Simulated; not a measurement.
## Run report: HfGeS, geometry relaxation (part 1 of 2)

System: HfGeS (Pmmn, 6 atoms in the cell).
Method: DFT PBEsol, scalar-relativistic, plane waves, PAW, no spin polarisation.

The structure derives from an entry of the Crystallography Open Database. It belongs to a series of runs on one base structure; here: uniaxial strain along a, b, c and atoms relaxed: +2.0 %. Figures and captions count atoms from 1; the log counts them from 0 in places.

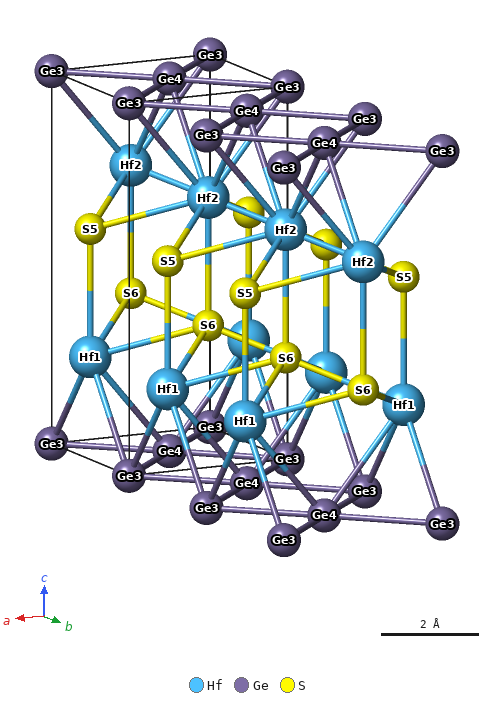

Figure 1. The structure as given in the input (ball-and-stick view of the cell of the calculation, repeated 1 × 3 × 1, seen at an oblique angle; atoms are numbered from 1 in the order of the input). An atom can appear more than once, as a periodic image.

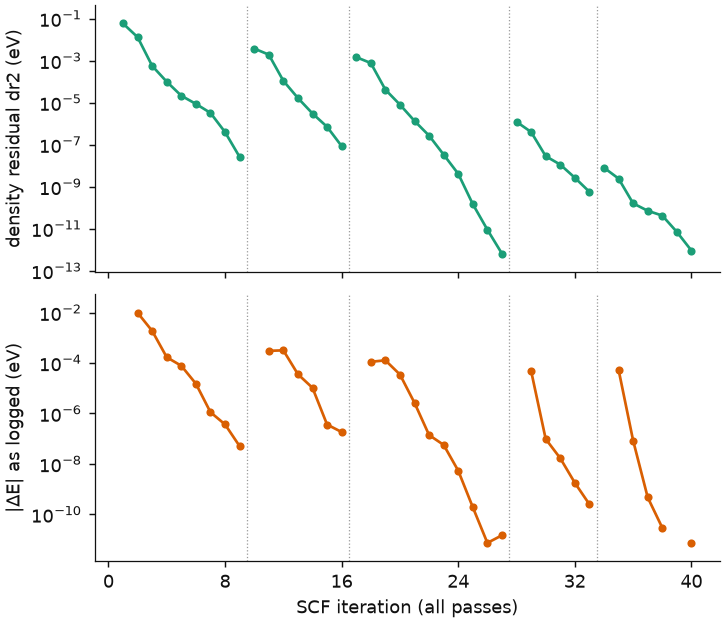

Figure 2. Convergence of the self-consistent field: density residual dr2 and size of the energy change against the SCF iteration. The dotted lines part the SCF passes of the relaxation: geometry steps, rejected trials and re-solves on a re-selected basis. The 5 passes take 6 to 11 iterations each, 40 in all.

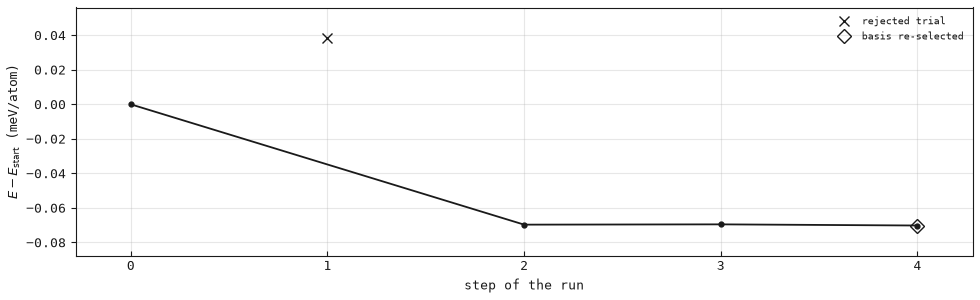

Figure 3. Progress of the relaxation, step by step (the first geometry is step 0 here and step 1 in the log). The atoms keep their places relative to the cell (all moves are under 0.005 Å). Distances before and after: Hf1–Ge3 2.809 → 2.814 Å. The space group stays Pmmn (No. 59). After 3 geometry steps the energy has fallen by 0.1 meV per atom. Largest force component: 0.043 eV/Å at the start, 0.0027 eV/Å at the end. Pressure: −1.20 GPa at the start and −1.26 GPa at the end. The line search rejected the trial step at point 1 (counted from 0) and went back. A last SCF at the same geometry on a re-selected plane-wave basis shifts the energy by next to nothing (0.0 meV per atom). (Atoms are counted from 1 in the order of the input.)

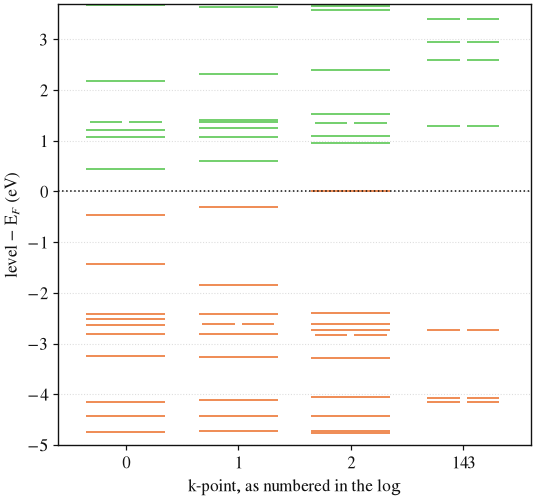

Figure 4. Kohn–Sham levels near the Fermi level (dotted) at the few k-points that the log prints; levels within 0.02 eV of each other stand side by side. The system is metallic on the full mesh.

The input that produced these results follows, with the program's output.

## Input
```yaml
crystal:
  lattice:
    - [3.6565044174, 0.0, 0.0]
    - [0.0, 3.5668842111, 0.0]
    - [0.0, 0.0, 7.8593586429]
  atoms:
    - { symbol: Hf, position: [0.0, 0.5, 0.2756322317] }
    - { symbol: Hf, position: [0.5, 0.0, 0.7243677683] }
    - { symbol: Ge, position: [0.0, 0.0, -0.0004942893] }
    - { symbol: Ge, position: [0.5, 0.5, 0.0004942893] }
    - { symbol: S, position: [0.0, 0.5, 0.618978993] }
    - { symbol: S, position: [0.5, 0.0, 0.381021007] }
basis:
  ecutwfc: 420
kpoints:
  mp_grid: { grid: [10, 10, 6] }
hamiltonian:
  xc: pbesol
scf:
  occupations: { method: gaussian, width: 0.1 }
output:
  forces: true
  stress: true
  eigenvalues: true
relax:
  adjacent_minimum: "off"
  f_tol: 0.008
  max_steps: 40
  cell: { stress_tol: 0.015, fix: [a, angles] }
```

Run as:
```bash
dft run input.yaml --threads 1 --pin off --max-ram 2560MiB --backend cpu --events-out ev --progress --plain --runs-dir out
```

## Log
```
Engine: dft, aarch64-unknown-linux-gnu
Pseudopotentials: kind: paw
Pseudopotential: Hf, paw, valence charge 26, recommended cutoff 420 eV (normal), Hf.paw
Pseudopotential: Ge, paw, valence charge 14, recommended cutoff 420 eV (normal), Ge.paw
Pseudopotential: S, paw, valence charge 6, recommended cutoff 420 eV (normal), S.paw
Functional definition: PBEsol
  exchange = pbesol_x
  correlation = pbesol_c
Crystal: 6 atoms, lattice volume = 102.504 Å³
Basis set: ecut = 420 eV, 2005 PW (Γ), exchange–correlation on 50×48×108 points (8 copies of the dense FFT grid, shifted against one another)
Bands: 56, of which v1, the nominal top of the filled ones, is band 46 counted from 1 (45 counted from 0)
Symmetry: 8 space group operations
Space group: Pmmn (ITA 59), of the structure as read, at distance tolerance 4.7e-5 Å
k-points: 144 of 600
Non-local potential: Hf, projectors of the file, l = 0: 3, l = 1: 2, l = 2: 2, l = 3: 3
Non-local potential: Ge, projectors of the file, l = 0: 2, l = 1: 2, l = 2: 3, l = 3: 1
Non-local potential: S, projectors of the file, l = 0: 2, l = 1: 2, l = 2: 2
PAW form: soft (Blöchl's): semilocal exchange-correlation on the pseudo side does not see the compensation charge
PAW frozen core: Hf, regenerated for the run's functional, and the local potential with it (the file was generated under x = pbe(κ = 0.804, μ = 0.2195149727645171), c = pbe(β = 0.06672455060314922))
PAW frozen core: Ge, regenerated for the run's functional, and the local potential with it (the file was generated under x = pbe(κ = 0.804, μ = 0.2195149727645171), c = pbe(β = 0.06672455060314922))
PAW frozen core: S, regenerated for the run's functional, and the local potential with it (the file was generated under x = pbe(κ = 0.804, μ = 0.2195149727645171), c = pbe(β = 0.06672455060314922))
PAW one-centre angular grid: Hf, 590 points (default); XC on 64 Gauss nodes
PAW one-centre angular grid: Ge, 590 points (default); XC on 64 Gauss nodes
PAW one-centre angular grid: S, 110 points (default); XC on 64 Gauss nodes
Initial density: superposition of atomic densities (neutral atoms: chi_scale 0, normalization atom), corrected by the library's trained network
Initial wavefunctions: pseudopotential atomic-orbital guess
Functional: x = pbesol(κ = 0.804, μ = 0.12345679012345678), c = pbesol(β = 0.046)
SCF iter   1: F=—  HF=-41479.800436 eV  |F-HF|=—  |Δ(HF+E_count)|=         —  Δρ=6.06e-3  dr2=5.82e-2  ethr=1.77e-3  ⟨swp⟩=5.7  Hψ=26719  notcnv=0
preconditioner: auto → Kerker (q_TF=auto, 2.680 Å⁻¹)  [metal: Δε(μ)=0.024 eV  Ē_g=18.650 eV  σ=0.100 eV  W_gap=0.13  n_scr=38 (ndim 8)  ℏωp=34.4 eV  f_vac=0.000  D(μ)=1.57/eV (n_scr^D=4)]
SCF iter   2: F=—  HF=-41479.790664 eV  |F-HF|=—  |Δ(HF+E_count)|=   9.77e-3  Δρ=3.02e-3  dr2=1.30e-2  ethr=6.32e-5  ⟨swp⟩=2.0  Hψ=9941  notcnv=0
SCF iter   3: F=—  HF=-41479.788802 eV  |F-HF|=—  |Δ(HF+E_count)|=   1.86e-3  Δρ=7.26e-4  dr2=5.57e-4  ethr=1.42e-5  ⟨swp⟩=2.0  Hψ=11649  notcnv=0
SCF iter   4: F=—  HF=-41479.788635 eV  |F-HF|=—  |Δ(HF+E_count)|=   1.68e-4  Δρ=3.46e-4  dr2=9.85e-5  ethr=6.05e-7  ⟨swp⟩=2.0  Hψ=14257  notcnv=0
SCF iter   5: F=—  HF=-41479.788712 eV  |F-HF|=—  |Δ(HF+E_count)|=   7.70e-5  Δρ=9.87e-5  dr2=2.12e-5  ethr=1.07e-7  ⟨swp⟩=2.0  Hψ=11123  notcnv=0
SCF iter   6: F=—  HF=-41479.788697 eV  |F-HF|=—  |Δ(HF+E_count)|=   1.50e-5  Δρ=5.66e-5  dr2=8.67e-6  ethr=2.31e-8  ⟨swp⟩=2.0  Hψ=14231  notcnv=0
SCF iter   7: F=—  HF=-41479.788695 eV  |F-HF|=—  |Δ(HF+E_count)|=   1.11e-6  Δρ=2.33e-5  dr2=3.23e-6  ethr=9.42e-9  ⟨swp⟩=2.0  Hψ=12385  notcnv=0
SCF iter   8: F=—  HF=-41479.788695 eV  |F-HF|=—  |Δ(HF+E_count)|=   3.64e-7  Δρ=7.78e-6  dr2=3.94e-7  ethr=3.51e-9  ⟨swp⟩=2.0  Hψ=14215  notcnv=0
SCF iter   9: F=-41479.788695 eV  HF=-41479.788695 eV  |F-HF|=3.07e-8  |Δ(HF+E_count)|=   5.00e-8  Δρ=3.19e-6  dr2=2.59e-8  ethr=1.09e-10  ⟨swp⟩=8.1  Hψ=30231  notcnv=0
SCF 1 converged in 9 iterations: F = -41479.788695 eV  dr2 = 2.59e-8
  greatest PAW one-centre occupation: 0.998 electrons in one spin orbital (limit 2), on the Ge atom at site 3 (counted from 0), in its partial waves of l = 2
relax step   1: F+E_penalty+E_count = -41479.78869505 eV  Δ(F+E_penalty+E_count) = +0.000e0 eV  max|allowed force component| = 4.250e-2 eV/Å  Δτ_max = 0.0000 Å  P = -1.203 GPa  Ω = 102.504 Å³  fix = [a, alpha, beta, gamma]  reactions: a -3.829 GPa  (9 SCF iters, dr2 threshold 1.00e-7 eV, accepted)
Crystal: 6 atoms, lattice volume = 102.660 Å³
Initial density: handed on by an earlier stage of this run
Initial wavefunctions: those handed on with the density
iter 1 solved again at ethr=4.14e-6 eV; its pass at ethr=3.10e-3 eV (dr2=3.81e-3 eV) is discarded
SCF iter   1: F=—  HF=-41479.789057 eV  |F-HF|=—  |Δ(HF+E_count)|=         —  Δρ=8.76e-4  dr2=3.73e-3  ethr=4.14e-6  ⟨swp⟩=2.0  Hψ=28110  notcnv=0
preconditioner: auto → Kerker (q_TF=auto, 2.679 Å⁻¹)  [metal: Δε(μ)=0.015 eV  Ē_g=18.662 eV  σ=0.100 eV  W_gap=0.09  n_scr=38 (ndim 8)  ℏωp=34.4 eV  f_vac=0.000  D(μ)=1.52/eV (n_scr^D=4)]
SCF iter   2: F=—  HF=-41479.788755 eV  |F-HF|=—  |Δ(HF+E_count)|=   3.02e-4  Δρ=5.34e-4  dr2=1.92e-3  ethr=4.06e-6  ⟨swp⟩=1.0  Hψ=8064  notcnv=0
SCF iter   3: F=—  HF=-41479.788438 eV  |F-HF|=—  |Δ(HF+E_count)|=   3.16e-4  Δρ=1.78e-4  dr2=1.09e-4  ethr=2.09e-6  ⟨swp⟩=2.0  Hψ=8789  notcnv=0
SCF iter   4: F=—  HF=-41479.788474 eV  |F-HF|=—  |Δ(HF+E_count)|=   3.57e-5  Δρ=9.83e-5  dr2=1.65e-5  ethr=1.18e-7  ⟨swp⟩=2.0  Hψ=13513  notcnv=0
SCF iter   5: F=—  HF=-41479.788464 eV  |F-HF|=—  |Δ(HF+E_count)|=   1.03e-5  Δρ=4.19e-5  dr2=3.03e-6  ethr=1.79e-8  ⟨swp⟩=2.0  Hψ=13585  notcnv=0
SCF iter   6: F=—  HF=-41479.788463 eV  |F-HF|=—  |Δ(HF+E_count)|=   3.60e-7  Δρ=1.97e-5  dr2=7.05e-7  ethr=3.30e-9  ⟨swp⟩=2.4  Hψ=14156  notcnv=0
SCF iter   7: F=-41479.788463 eV  HF=-41479.788463 eV  |F-HF|=6.28e-8  |Δ(HF+E_count)|=   1.82e-7  Δρ=7.95e-6  dr2=8.48e-8  ethr=3.45e-10  ⟨swp⟩=4.9  Hψ=30768  notcnv=0
SCF 2 converged in 7 iterations: F = -41479.788463 eV  dr2 = 8.48e-8
relax step   2: F+E_penalty+E_count = -41479.78846302 eV  Δ(F+E_penalty+E_count) = +2.320e-4 eV  max|allowed force component| = 7.730e-2 eV/Å  Δτ_max = 0.0064 Å  P = -1.465 GPa  Ω = 102.660 Å³  energy of the carried Pulay correction = -3.194e-5 eV  fix = [a, alpha, beta, gamma]  (7 SCF iters, dr2 threshold 3.18e-7 eV, rejected (line search))
Crystal: 6 atoms, lattice volume = 102.516 Å³
iter 1 solved again at ethr=1.64e-6 eV; its pass at ethr=3.10e-3 eV (dr2=1.51e-3 eV) is discarded
SCF iter   1: F=—  HF=-41479.789319 eV  |F-HF|=—  |Δ(HF+E_count)|=         —  Δρ=5.38e-4  dr2=1.46e-3  ethr=1.64e-6  ⟨swp⟩=2.0  Hψ=26554  notcnv=0
preconditioner: auto → Kerker (q_TF=auto, 2.680 Å⁻¹)  [metal: Δε(μ)=0.001 eV  Ē_g=18.673 eV  σ=0.100 eV  W_gap=0.01  n_scr=38 (ndim 8)  ℏωp=34.4 eV  f_vac=0.000  D(μ)=1.52/eV (n_scr^D=4)]
SCF iter   2: F=—  HF=-41479.789208 eV  |F-HF|=—  |Δ(HF+E_count)|=   1.11e-4  Δρ=3.28e-4  dr2=7.63e-4  ethr=1.58e-6  ⟨swp⟩=1.0  Hψ=8064  notcnv=0
SCF iter   3: F=—  HF=-41479.789081 eV  |F-HF|=—  |Δ(HF+E_count)|=   1.27e-4  Δρ=1.13e-4  dr2=4.14e-5  ethr=8.30e-7  ⟨swp⟩=2.0  Hψ=8929  notcnv=0
SCF iter   4: F=—  HF=-41479.789116 eV  |F-HF|=—  |Δ(HF+E_count)|=   3.47e-5  Δρ=6.92e-5  dr2=7.99e-6  ethr=4.50e-8  ⟨swp⟩=2.0  Hψ=14255  notcnv=0
SCF iter   5: F=—  HF=-41479.789113 eV  |F-HF|=—  |Δ(HF+E_count)|=   2.61e-6  Δρ=2.92e-5  dr2=1.34e-6  ethr=8.68e-9  ⟨swp⟩=2.0  Hψ=14669  notcnv=0
SCF iter   6: F=—  HF=-41479.789113 eV  |F-HF|=—  |Δ(HF+E_count)|=   1.38e-7  Δρ=1.25e-5  dr2=2.67e-7  ethr=1.46e-9  ⟨swp⟩=2.0  Hψ=13444  notcnv=0
SCF iter   7: F=—  HF=-41479.789113 eV  |F-HF|=—  |Δ(HF+E_count)|=   5.61e-8  Δρ=5.06e-6  dr2=3.33e-8  ethr=2.91e-10  ⟨swp⟩=2.0  Hψ=13483  notcnv=0
SCF iter   8: F=—  HF=-41479.789113 eV  |F-HF|=—  |Δ(HF+E_count)|=   5.31e-9  Δρ=1.70e-6  dr2=4.08e-9  ethr=3.62e-11  ⟨swp⟩=2.0  Hψ=14100  notcnv=0
SCF iter   9: F=—  HF=-41479.789113 eV  |F-HF|=—  |Δ(HF+E_count)|=  1.89e-10  Δρ=3.38e-7  dr2=1.47e-10  ethr=4.44e-12  ⟨swp⟩=3.0  Hψ=13967  notcnv=0
SCF iter  10: F=—  HF=-41479.789113 eV  |F-HF|=—  |Δ(HF+E_count)|=  7.28e-12  Δρ=8.79e-8  dr2=8.93e-12  ethr=1.00e-12  ⟨swp⟩=1.0  Hψ=8064  notcnv=0
SCF iter  11: F=-41479.789113 eV  HF=-41479.789113 eV  |F-HF|=7.28e-12  |Δ(HF+E_count)|=  1.46e-11  Δρ=2.67e-8  dr2=6.48e-13  ethr=1.00e-12  ⟨swp⟩=5.0  Hψ=32605  notcnv=0
SCF 3 converged in 11 iterations: F = -41479.789113 eV  dr2 = 6.48e-13
relax step   3: F+E_penalty+E_count = -41479.78911287 eV  Δ(F+E_penalty+E_count) = -4.178e-4 eV  max|allowed force component| = 2.852e-3 eV/Å  Δτ_max = 0.0036 Å  P = -1.247 GPa  Ω = 102.516 Å³  energy of the carried Pulay correction = -2.370e-6 eV  fix = [a, alpha, beta, gamma]  reactions: a -3.774 GPa  (11 SCF iters, accepted)
Crystal: 6 atoms, lattice volume = 102.528 Å³
iter 1 solved again at ethr=1.33e-9 eV; its pass at ethr=3.10e-3 eV (dr2=1.22e-6 eV) is discarded
```

Cost: the PBEsol cell relaxation behind this (6 atoms in its input) needed 4.7 min of wall time on one thread of Arm Neoverse V1, with a peak memory of 0.81 GiB. The host was shared, and the program was a development build.
